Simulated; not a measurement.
## Single-point calculation, with input and output: CH6Si

- system: CH6Si
- method: RKS wB97M-V/def2-TZVPPD

The geometry is one partner of a complex, in the basis of both. The input adds 4 ghost centres (basis functions without nuclei or electrons, not drawn) at the places of a partner molecule, so the energy is that in the basis of the pair. The geometry comes from this level: PBE0-D4/def2-TZVP.

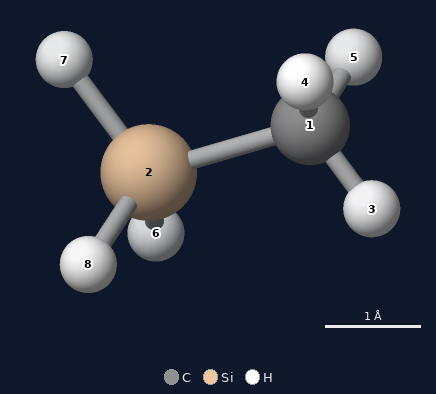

*The input geometry (ball-and-stick view, seen at a tilt; atoms are numbered from 1 in the order of the input).*

Bond lengths as drawn: C–H 1.09 Å, C–Si 1.87 Å and H–Si 1.49 Å.

**Summary**

- outcome: converged
- total energy: −9011.5238 eV
- SCF solution under orbital rotations: stable
- hardware: 4 threads of Intel Xeon @ 2.50GHz, 31 GiB of memory available, shared host
- wall time: 7.5 s (CPU time 27 s)
- peak memory: 0.7 GiB

**The input**
```yaml
crystal:
  periodic: [false, false, false]
  atoms:
    - {symbol: C, position_ang: [-0.800054, -0.963686, 0.962420]}
    - {symbol: Si, position_ang: [0.417113, 0.342007, 1.514393]}
    - {symbol: H, position_ang: [-0.877607, -0.969817, -0.126616]}
    - {symbol: H, position_ang: [-1.791247, -0.769442, 1.378336]}
    - {symbol: H, position_ang: [-0.481827, -1.955501, 1.291122]}
    - {symbol: H, position_ang: [1.766545, 0.084149, 0.937378]}
    - {symbol: H, position_ang: [0.553894, 0.346992, 2.997034]}
    - {symbol: H, position_ang: [-0.015838, 1.698012, 1.083125]}
basis:
  gaussian:
    orbitals: "def2-TZVPPD.json"
    ghost_atoms:
      - {symbol: C, position_ang: [0.839451, 0.585929, -2.237990]}
      - {symbol: C, position_ang: [-0.224615, 0.506377, -2.781220]}
      - {symbol: H, position_ang: [1.784368, 0.654956, -1.751168]}
      - {symbol: H, position_ang: [-1.170085, 0.440126, -3.266817]}
hamiltonian: {xc: {name: wB97M-V}}
```

Launch command:
```bash
dft run in.yaml --threads 4 --pin off --events-out ev --progress --plain --max-ram 9574MiB
```

**The program's output**
```
Functional definition: wB97M-V
  name "wB97M-V"
  cite "Mardirossian & Head-Gordon, J. Chem. Phys. 144, 214110 (2016) doi:10.1063/1.4952647"
  cite "Becke, J. Chem. Phys. 107, 8554 (1997) doi:10.1063/1.475007"
  cite "Vydrov & Van Voorhis, J. Chem. Phys. 133, 244103 (2010) doi:10.1063/1.3521275"
  # Of w^i u^j: cxij and so on, Table III.
  parameter omega = 0.3/bohr
  parameter cx = 0.15
  parameter cx01 = 1.007
  parameter cx10 = 0.259
  parameter css00 = 0.443
  parameter css04 = -1.437
  parameter css10 = -4.535
  parameter css20 = -3.390
  parameter css43 = 4.278
  parameter cos00 = 1.000
  parameter cos10 = 1.358
  parameter cos20 = 2.924
  parameter cos21 = -8.812
  parameter cos60 = -1.390
  parameter cos61 = 9.142
  parameter b = 6.0
  parameter c = 0.01
  gx(w, u) = 1 - cx + cx01*u + cx10*w
  gss(w, u) = css00 + css04*u^4 + css10*w + css20*w^2 + css43*w^4*u^3
  gos(w, u) = cos00 + cos10*w + (cos20 + cos21*u)*w^2 + (cos60 + cos61*u)*w^6
  exchange = spin_sum(e_x_unif_sr(omega)*gx(b97_w, b97_u_x)) + cx*exact_x_sr(omega) + exact_x_lr(omega)
  correlation = spin_sum(e_c_pw_mod_same_spin*gss(b97_w, b97_u_same))
      + integral(e_c_pw_mod_opposite_spin*gos(b97_w_opposite, b97_u_opposite)) + vv10(b, c)
1254 factors; their error is unknown
416 factors; integrals over basis functions are off by at most 3.7e-5 eV
mean field evaluation 1: about -9008.8703 eV, gradient 3.5e1 eV
mean field evaluation 2: about -9009.9450 eV, gradient 2.6e1 eV
mean field evaluation 4: about -9011.5223 eV, gradient 2.5e-1 eV
mean field evaluation 8: about -9011.5237 eV, gradient 4.3e-2 eV
mean field -9011.52373413 eV, -331.1673889990 hartree, gradient 1.2e-5 eV, S^2 0.000000; 0 other end points of the search recorded, 0 dependent functions left out
reference -9011.52379125 eV, -331.1673910980 hartree; 13, 13 occupied and 282, 282 virtual orbitals, 1254 factors
Total energy: -9011.52379125 eV, -331.1673910980 hartree
```
